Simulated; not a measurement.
# GeI₂: n-type power factor against doping

GeI₂ in the trigonal space group P3̄m1, with a = 4.195 Å and c = 6.908 Å, at 600 K. Bands from the unnamed code (PBEsol, 18 × 18 × 8 k-points) were interpolated to a fine mesh. The curves assume rigid bands and one relaxation time τ for all carriers.

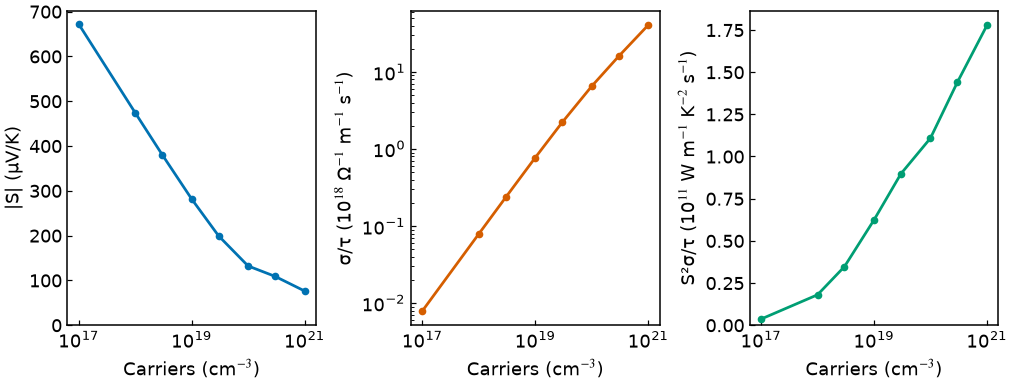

|S| falls with doping while the conductivity rises, so their combination S²σ has a best doping. Here S²σ/τ still rises at 10²¹ cm⁻³, the heaviest doping shown, where |S| is 76 µV/K. To turn this into a power factor one needs τ, which these bands don't give: with τ = 10 fs it would be 18 µW cm⁻¹ K⁻². Whether the crystal can be doped that far is another question. The runs have no spin–orbit coupling.

Values given without a source come from calculations.

Measured cost of this study's runs, whether or not they are used above (unnamed code, PBEsol, GeI2, 3 atoms, cutoff 420 eV), all on 2 threads of Arm Neoverse V2, shared host:

| run | k-mesh | dense mesh | runs | wall time |
| --- | --- | --- | --- | --- |
| SCF | 6×6×4 | – | 1 | 2.2 s |
| cell relaxation | 9×9×4 | – | 2 | 18 to 19 s each |
| SCF, dense-mesh levels and bands, from a saved state | 9×9×4 | 18×18×8 | 1 | 21 s |
| SCF and states at listed k-points, from a saved state | 9×9×4 | – | 3 | 4.5 to 16 s each |
